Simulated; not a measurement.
Geometry relaxation, with input and output: EuZn$_{2}$Ge$_{2}$ (part 1 of 3)

EuZn$_{2}$Ge$_{2}$ (I4/mmm, 5 atoms in the cell), computed with DFT PBE, scalar-relativistic, plane waves, PAW, spin-polarised.

The structure derives from a Materials Project entry. Figures and captions count atoms from 1; the log counts them from 0 in places.

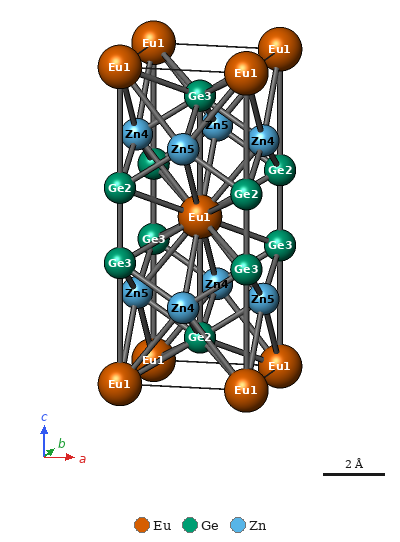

*The structure as given in the input (ball-and-stick view of the cell 2 times as large as that of the calculation, set on its symmetry axes, seen slightly off an axis; atoms are numbered from 1 in the order of the input). An atom can appear more than once, as a periodic image.*

Input file
```yaml
crystal:
  lattice:
    - [-2.15637193, 2.15637193, 5.32280683]
    - [2.15637193, -2.15637193, 5.32280683]
    - [2.15637193, 2.15637193, -5.32280683]
  atoms:
    - { symbol: Eu, position: [0.0, 0.0, 0.0], spin: 7.48 }
    - { symbol: Ge, position: [0.61866134, 0.61866134, 0.0] }
    - { symbol: Ge, position: [0.38133866, 0.38133866, 0.0] }
    - { symbol: Zn, position: [0.25, 0.75, 0.5] }
    - { symbol: Zn, position: [0.75, 0.25, 0.5] }
basis:
  ecutwfc: 420
kpoints:
  mp_grid: { grid: [10, 10, 10] }
hamiltonian:
  xc: pbe
scf:
  occupations: { method: gaussian, width: 0.05 }
  lower_state_search: "off"
output:
  forces: true
  stress: true
  eigenvalues: true
  populations: true
  hubbard: { sites: [{ species: Eu, l: f }] }
  write_density: true
  write_potential: true
  elf: true
  volumetric_format: npy
magnetization:
  spin_polarized: true
relax:
  adjacent_minimum: "off"
  f_tol: 0.005
  max_steps: 80
  cell: { stress_tol: 0.05 }
```

Machine: 8 threads of Intel Xeon @ 2.50GHz (Skylake/Cascade Lake), 32 GiB of memory available, shared host.

Run as:
```bash
dft run input.yaml --threads 8 --pin off --max-ram 14336MiB --backend cpu --events-out ev --progress --plain --runs-dir out
```

What the program printed
```
Eu: projections on atomic orbitals take those of the free atom [Kr 4d10] 4f7 5s2 5p6 5d0 6s2, of charge +0.00 (hamiltonian.pseudopotentials.projection_atoms); the dataset's partial waves leave at most 1.0e-3 of an orbital's norm unspanned inside its sphere
Engine: dft, x86_64-unknown-linux-gnu
Pseudopotentials: kind: paw
Pseudopotential: Eu, paw, valence charge 17, recommended cutoff 420 eV (normal), Eu.paw
Pseudopotential: Ge, paw, valence charge 14, recommended cutoff 420 eV (normal), Ge.paw
Pseudopotential: Zn, paw, valence charge 12, recommended cutoff 420 eV (normal), Zn.paw
Functional definition: PBE
  parameter kappa = 0.804
  parameter beta = 0.06672455060314922
  exchange = pbe_x(kappa = kappa, mu = beta*pi^2/3)
  correlation = pbe_c(beta = beta)
Crystal: 5 atoms, lattice volume = 99.003 Å³
Basis set: ecut = 420 eV, 1897 PW (Γ), exchange–correlation on 90×90×90 points (8 copies of the dense FFT grid, shifted against one another)
Bands: 46, of which v1, the nominal top of the filled ones, is band 35 counted from 1 (34 counted from 0)
Symmetry: 16 space group operations
Space group: I4/mmm (ITA 139), of the structure as read, at distance tolerance 4.6e-5 Å
Magnetic group: BNS 139.531 (UNI 1191), of the structure as read, at distance tolerance 4.6e-5 Å
k-points: 102 of 1000
Non-local potential: Eu, projectors of the file, l = 0: 3, l = 1: 2, l = 2: 2, l = 3: 3
Non-local potential: Ge, projectors of the file, l = 0: 2, l = 1: 2, l = 2: 3, l = 3: 1
Non-local potential: Zn, projectors of the file, l = 0: 2, l = 1: 2, l = 2: 3, l = 3: 1
PAW form: soft (Blöchl's): semilocal exchange-correlation on the pseudo side does not see the compensation charge
PAW one-centre angular grid: Eu, 590 points (default); XC on 64 Gauss nodes
PAW one-centre angular grid: Ge, 590 points (default); XC on 64 Gauss nodes
PAW one-centre angular grid: Zn, 590 points (default); XC on 64 Gauss nodes
Initial density: superposition of atomic densities (chi_scale 0.1, normalization cell)
Starting moments: Σ|m| = 7.48 μB on 1 of 5 sites
Initial wavefunctions: pseudopotential atomic-orbital guess
Functional: x = pbe(κ = 0.804, μ = 0.2195149727645171), c = pbe(β = 0.06672455060314922)
SCF iter   1: F=—  HF=-23995.445494 eV  |F-HF|=—  |Δ(HF+E_count)|=         —  Δρ=1.98e-1 (↑1.98e-1 ↓1.46e-1)  dr2=7.06e0  dr2_m=2.61e1  M=7.379 μB ∫|m|=7.592 μB  β_m=1.00  ethr=3.10e-3  ⟨swp⟩=6.4  Hψ=37318  notcnv=0
preconditioner: auto → Kerker (q_TF=auto, 2.569 Å⁻¹)  [metal: Δε(μ)=0.009 eV  Ē_g=14.406 eV  σ=0.050 eV  W_gap=0.10  n_scr=32 (ndim 8)  ℏωp=30.5 eV  f_vac=0.000  D(μ)=1.42/eV (n_scr^D=10)]
spin=Collinear: Kerker preconditioning applied to the charge; magnetization (m = ρ↑ − ρ↓) channel mixes plain (no charge-response kernel on spin).
SCF iter   2: F=—  HF=-23988.793688 eV  |F-HF|=—  |Δ(HF+E_count)|=    6.65e0  Δρ=3.36e-2 (↑3.36e-2 ↓2.08e-2)  dr2=1.64e0  dr2_m=5.08e-1  M=7.140 μB ∫|m|=7.319 μB  β_m=1.00  ethr=3.10e-3  ⟨swp⟩=3.2  Hψ=24798  notcnv=0  defer=574
SCF iter   3: F=—  HF=-23991.510493 eV  |F-HF|=—  |Δ(HF+E_count)|=    2.72e0  Δρ=8.83e-3 (↑8.83e-3 ↓8.30e-3)  dr2=5.60e-1  dr2_m=5.34e-3  M=7.012 μB ∫|m|=7.183 μB  β_m=0.30  ethr=2.38e-3  ⟨swp⟩=2.6  Hψ=16631  notcnv=0  defer=542
SCF iter   4: F=—  HF=-23993.967852 eV  |F-HF|=—  |Δ(HF+E_count)|=    2.46e0  Δρ=6.79e-3 (↑6.79e-3 ↓4.50e-3)  dr2=2.87e-2  dr2_m=2.07e-2  M=6.955 μB ∫|m|=7.119 μB  β_m=0.30  ethr=8.12e-4  ⟨swp⟩=3.4  Hψ=18534  notcnv=0  defer=538
SCF iter   5: F=—  HF=-23995.236629 eV  |F-HF|=—  |Δ(HF+E_count)|=    1.27e0  Δρ=5.11e-3 (↑2.29e-3 ↓5.11e-3)  dr2=1.71e-2  dr2_m=8.22e-3  M=6.986 μB ∫|m|=7.146 μB  β_m=1.00  ethr=4.17e-5  ⟨swp⟩=2.2  Hψ=19935  notcnv=0  defer=511
SCF iter   6: F=—  HF=-23995.910911 eV  |F-HF|=—  |Δ(HF+E_count)|=   6.74e-1  Δρ=2.72e-3 (↑2.11e-3 ↓2.72e-3)  dr2=1.10e-2  dr2_m=1.12e-3  M=6.973 μB ∫|m|=7.130 μB  β_m=1.00  ethr=2.48e-5  ⟨swp⟩=2.6  Hψ=18427  notcnv=0  defer=511
SCF iter   7: F=—  HF=-23996.338726 eV  |F-HF|=—  |Δ(HF+E_count)|=   4.28e-1  Δρ=3.54e-2 (↑3.54e-2 ↓1.42e-3)  dr2=1.24e0  dr2_m=2.87e-1  M=6.730 μB ∫|m|=6.859 μB  β_m=0.30  ethr=1.59e-5  ⟨swp⟩=3.8  Hψ=21143  notcnv=0  defer=549
SCF iter   8: F=—  HF=-23996.367792 eV  |F-HF|=—  |Δ(HF+E_count)|=   2.91e-2  Δρ=6.15e-3 (↑6.15e-3 ↓2.68e-3)  dr2=1.09e-2  dr2_m=1.74e-2  M=6.989 μB ∫|m|=7.140 μB  β_m=1.00  ethr=1.59e-5  ⟨swp⟩=3.4  Hψ=21885  notcnv=0  defer=544
SCF iter   9: F=—  HF=-23996.412464 eV  |F-HF|=—  |Δ(HF+E_count)|=   4.47e-2  Δρ=3.29e-3 (↑3.29e-3 ↓5.39e-4)  dr2=1.11e-2  dr2_m=2.04e-3  M=6.994 μB ∫|m|=7.146 μB  β_m=1.00  ethr=1.59e-5  ⟨swp⟩=2.2  Hψ=13981  notcnv=0  defer=540
SCF iter  10: F=—  HF=-23996.451957 eV  |F-HF|=—  |Δ(HF+E_count)|=   3.95e-2  Δρ=2.63e-3 (↑2.63e-3 ↓3.55e-4)  dr2=5.23e-3  dr2_m=1.89e-3  M=6.958 μB ∫|m|=7.114 μB  β_m=0.30  ethr=1.59e-5  ⟨swp⟩=2.6  Hψ=18256  notcnv=0  defer=543
Mixer restart at iter 10: flushing history
spin-set hold released at iteration 10 (site moments contracting): the magnetisation degrees of freedom join the quasi-Newton model from the next iteration; the mixer history was flushed
SCF iter  11: F=—  HF=-23996.471976 eV  |F-HF|=—  |Δ(HF+E_count)|=   2.00e-2  Δρ=2.55e-3 (↑2.55e-3 ↓4.48e-4)  dr2=8.31e-3  dr2_m=1.17e-3  M=6.994 μB ∫|m|=7.146 μB  β_m=0.65  ethr=7.58e-6  ⟨swp⟩=2.4  Hψ=14703  notcnv=0  defer=547
SCF iter  12: F=—  HF=-23996.490047 eV  |F-HF|=—  |Δ(HF+E_count)|=   1.81e-2  Δρ=4.53e-3 (↑4.53e-3 ↓4.32e-4)  dr2=1.63e-2  dr2_m=5.48e-3  M=6.948 μB ∫|m|=7.103 μB  β_m=0.59  ethr=7.58e-6  ⟨swp⟩=2.6  Hψ=18260  notcnv=0  defer=545
SCF iter  13: F=—  HF=-23996.491629 eV  |F-HF|=—  |Δ(HF+E_count)|=   1.58e-3  Δρ=6.85e-4 (↑6.85e-4 ↓1.98e-4)  dr2=2.12e-4  dr2_m=1.74e-4  M=6.973 μB ∫|m|=7.127 μB  β_m=0.79  ethr=7.58e-6  ⟨swp⟩=2.3  Hψ=18475  notcnv=0  defer=553
SCF iter  14: F=—  HF=-23996.491655 eV  |F-HF|=—  |Δ(HF+E_count)|=   2.67e-5  Δρ=2.57e-4 (↑2.57e-4 ↓6.70e-5)  dr2=7.12e-5  dr2_m=1.40e-5  M=6.974 μB ∫|m|=7.129 μB  β_m=0.65  ethr=3.07e-7  ⟨swp⟩=2.4  Hψ=12598  notcnv=0  defer=553
SCF iter  15: F=—  HF=-23996.491636 eV  |F-HF|=—  |Δ(HF+E_count)|=   1.90e-5  Δρ=1.00e-4 (↑1.00e-4 ↓1.70e-5)  dr2=1.21e-5  dr2_m=1.87e-6  M=6.975 μB ∫|m|=7.130 μB  β_m=0.59  ethr=1.03e-7  ⟨swp⟩=2.0  Hψ=11165  notcnv=0  defer=553
SCF iter  16: F=—  HF=-23996.491635 eV  |F-HF|=—  |Δ(HF+E_count)|=   1.44e-6  Δρ=1.13e-5 (↑1.06e-5 ↓1.13e-5)  dr2=4.76e-7  dr2_m=5.81e-8  M=6.976 μB ∫|m|=7.130 μB  β_m=0.74  ethr=1.75e-8  ⟨swp⟩=1.9  Hψ=11705  notcnv=0  defer=553
SCF iter  17: F=—  HF=-23996.491635 eV  |F-HF|=—  |Δ(HF+E_count)|=   9.73e-8  Δρ=1.87e-5 (↑1.87e-5 ↓5.46e-6)  dr2=5.64e-7  dr2_m=7.24e-8  M=6.976 μB ∫|m|=7.130 μB  β_m=0.74  ethr=6.90e-10  ⟨swp⟩=2.4  Hψ=16203  notcnv=0  defer=553
SCF iter  18: F=—  HF=-23996.491635 eV  |F-HF|=—  |Δ(HF+E_count)|=   2.87e-8  Δρ=9.56e-6 (↑9.56e-6 ↓3.12e-6)  dr2=2.02e-7  dr2_m=1.33e-8  M=6.976 μB ∫|m|=7.130 μB  β_m=0.72  ethr=6.90e-10  ⟨swp⟩=2.7  Hψ=15396  notcnv=0  defer=553
SCF iter  19: F=-23996.491635 eV  HF=-23996.491635 eV  |F-HF|=2.79e-9  |Δ(HF+E_count)|=   2.19e-8  Δρ=2.81e-6 (↑2.81e-6 ↓9.60e-7)  dr2=8.08e-9  dr2_m=1.64e-9  M=6.976 μB ∫|m|=7.130 μB  ethr=1.45e-10  ⟨swp⟩=15.5  Hψ=65953  notcnv=0
SCF 1 converged in 19 iterations: F = -23996.491635 eV  dr2 = 8.08e-9
  greatest PAW one-centre occupation: 0.999 electrons in one spin orbital (limit 2), on the Eu atom at site 0 (counted from 0), in its partial waves of l = 0
relax step   1: F+E_penalty+E_count = -23996.49163496 eV  Δ(F+E_penalty+E_count) = +0.000e0 eV  max|allowed force component| = 6.608e-2 eV/Å  Δτ_max = 0.0000 Å  P = +0.920 GPa  Ω = 99.003 Å³  (19 SCF iters, dr2 threshold 1.00e-7 eV, accepted)
Crystal: 5 atoms, lattice volume = 100.019 Å³
Basis set: ecut = 420 eV, 1945 PW (Γ), exchange–correlation on 90×90×90 points (8 copies of the dense FFT grid, shifted against one another)
Initial density: handed on by an earlier stage of this run
Starting moments: Σ|m| = 7.48 μB on 1 of 5 sites; this step starts from the density that it was given
Initial wavefunctions: those handed on with the density
iter 1 solved again at ethr=4.79e-6 eV; its pass at ethr=3.10e-3 eV (dr2=3.30e-3 eV) is discarded
SCF iter   1: F=—  HF=-23996.498374 eV  |F-HF|=—  |Δ(HF+E_count)|=         —  Δρ=2.49e-3 (↑2.49e-3 ↓1.52e-3)  dr2=3.32e-3  dr2_m=3.22e-3  M=6.966 μB ∫|m|=7.119 μB  β_m=0.30  ethr=4.79e-6  ⟨swp⟩=2.0  Hψ=46922  notcnv=0
preconditioner: auto → Kerker (q_TF=auto, 2.565 Å⁻¹)  [metal: Δε(μ)=0.003 eV  Ē_g=15.818 eV  σ=0.050 eV  W_gap=0.04  n_scr=32 (ndim 8)  ℏωp=30.4 eV  f_vac=0.000  D(μ)=2.86/eV (n_scr^D=14)]
spin=Collinear: Kerker preconditioning applied to the charge; magnetization (m = ρ↑ − ρ↓) channel mixes plain (no charge-response kernel on spin).
SCF iter   2: F=—  HF=-23996.498784 eV  |F-HF|=—  |Δ(HF+E_count)|=   4.11e-4  Δρ=1.08e-3 (↑1.04e-3 ↓1.08e-3)  dr2=8.49e-4  dr2_m=7.46e-4  M=6.982 μB ∫|m|=7.134 μB  β_m=0.30  ethr=4.79e-6  ⟨swp⟩=2.0  Hψ=13524  notcnv=0
SCF iter   3: F=—  HF=-23996.498972 eV  |F-HF|=—  |Δ(HF+E_count)|=   1.88e-4  Δρ=1.23e-3 (↑1.23e-3 ↓8.29e-4)  dr2=6.75e-4  dr2_m=8.93e-4  M=6.974 μB ∫|m|=7.125 μB  β_m=0.15  ethr=1.23e-6  ⟨swp⟩=2.0  Hψ=14261  notcnv=0
SCF iter   4: F=—  HF=-23996.499161 eV  |F-HF|=—  |Δ(HF+E_count)|=   1.89e-4  Δρ=5.53e-4 (↑5.27e-4 ↓5.53e-4)  dr2=9.00e-5  dr2_m=2.46e-4  M=6.979 μB ∫|m|=7.130 μB  β_m=0.32  ethr=9.78e-7  ⟨swp⟩=1.5  Hψ=10631  notcnv=0
SCF iter   5: F=—  HF=-23996.499340 eV  |F-HF|=—  |Δ(HF+E_count)|=   1.79e-4  Δρ=8.61e-5 (↑8.61e-5 ↓5.96e-5)  dr2=1.17e-5  dr2_m=1.72e-6  M=6.983 μB ∫|m|=7.132 μB  β_m=0.66  ethr=1.30e-7  ⟨swp⟩=2.0  Hψ=16429  notcnv=0
SCF iter   6: F=—  HF=-23996.499346 eV  |F-HF|=—  |Δ(HF+E_count)|=   5.55e-6  Δρ=5.52e-5 (↑5.52e-5 ↓3.06e-5)  dr2=5.02e-6  dr2_m=4.08e-7  M=6.983 μB ∫|m|=7.133 μB  β_m=0.80  ethr=1.70e-8  ⟨swp⟩=2.0  Hψ=15142  notcnv=0
SCF iter   7: F=—  HF=-23996.499346 eV  |F-HF|=—  |Δ(HF+E_count)|=   1.04e-7  Δρ=3.84e-5 (↑3.84e-5 ↓5.37e-6)  dr2=1.40e-6  dr2_m=3.55e-7  M=6.983 μB ∫|m|=7.132 μB  β_m=0.90  ethr=7.27e-9  ⟨swp⟩=2.0  Hψ=12981  notcnv=0
SCF iter   8: F=—  HF=-23996.499346 eV  |F-HF|=—  |Δ(HF+E_count)|=   6.39e-9  Δρ=2.14e-5 (↑2.14e-5 ↓2.64e-6)  dr2=5.05e-7  dr2_m=1.05e-7  M=6.983 μB ∫|m|=7.133 μB  β_m=0.84  ethr=7.25e-10  ⟨swp⟩=9.3  Hψ=63654  notcnv=0
SCF iter   9: F=-23996.499346 eV  HF=-23996.499346 eV  |F-HF|=1.17e-8  |Δ(HF+E_count)|=   4.48e-8  Δρ=2.77e-6 (↑2.77e-6 ↓1.24e-6)  dr2=1.38e-8  dr2_m=1.46e-9  M=6.983 μB ∫|m|=7.133 μB  ethr=7.25e-10  ⟨swp⟩=8.8  Hψ=61894  notcnv=0
SCF 2 converged in 9 iterations: F = -23996.499346 eV  dr2 = 1.38e-8
relax step   2: F+E_penalty+E_count = -23996.49934592 eV  Δ(F+E_penalty+E_count) = -7.711e-3 eV  max|allowed force component| = 2.248e-2 eV/Å  Δτ_max = 0.0068 Å  P = +0.249 GPa  Ω = 100.019 Å³  energy of the carried Pulay correction = -4.777e-4 eV  (9 SCF iters, dr2 threshold 5.00e-7 eV, accepted)
Crystal: 5 atoms, lattice volume = 100.389 Å³
Basis set: ecut = 420 eV, 1971 PW (Γ), exchange–correlation on 90×90×90 points (8 copies of the dense FFT grid, shifted against one another)
iter 1 solved again at ethr=8.33e-6 eV; its pass at ethr=3.10e-3 eV (dr2=5.75e-3 eV) is discarded
```

Timing: the PBE cell relaxation behind this (5 atoms in its input) needed 1.7 min of wall time on 8 threads of Intel Xeon Platinum 8259CL (Skylake/Cascade Lake). The machine was shared, and the program was a development build.
